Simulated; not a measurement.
# BiClO: vibrational heat capacity

BiClO (space group P4/nmm, No. 129), with a = 3.879 Å and c = 7.367 Å. The phonons behind the curve were computed with PBEsol by linear response on a 4 × 4 × 2 mesh of wavevectors, at the computed lattice constants.

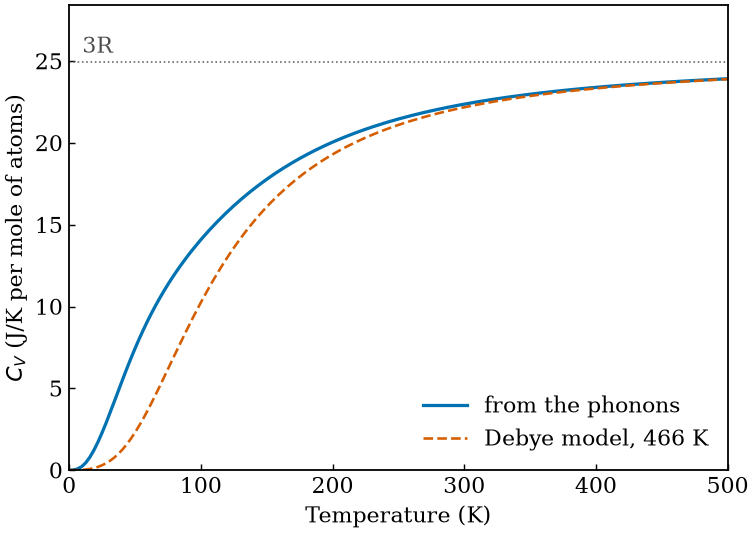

At 300 K the heat capacity is 22.4 J/K per mole of atoms, 90 % of the classical 3R = 24.9. Half of 3R is reached at 84 K and 90 % at 306 K. The highest phonon frequency is 522 cm⁻¹, which corresponds to 752 K: far below that temperature the stiffest modes are hardly excited. The dashed line is a Debye model with 466 K, taken from the second moment of the spectrum. It departs most near 62 K, where it is 5.5 J/K lower than the sum over the computed modes. All of this is harmonic, at constant volume.

The run (DFPT phonons, PBEsol, BiClO, 6 atoms, k-mesh 8×8×4, cutoff 420 eV, q-mesh 4×4×2) took 7.2 s on 1 × NVIDIA GB200 with 16 threads of Arm Neoverse V2, shared host.
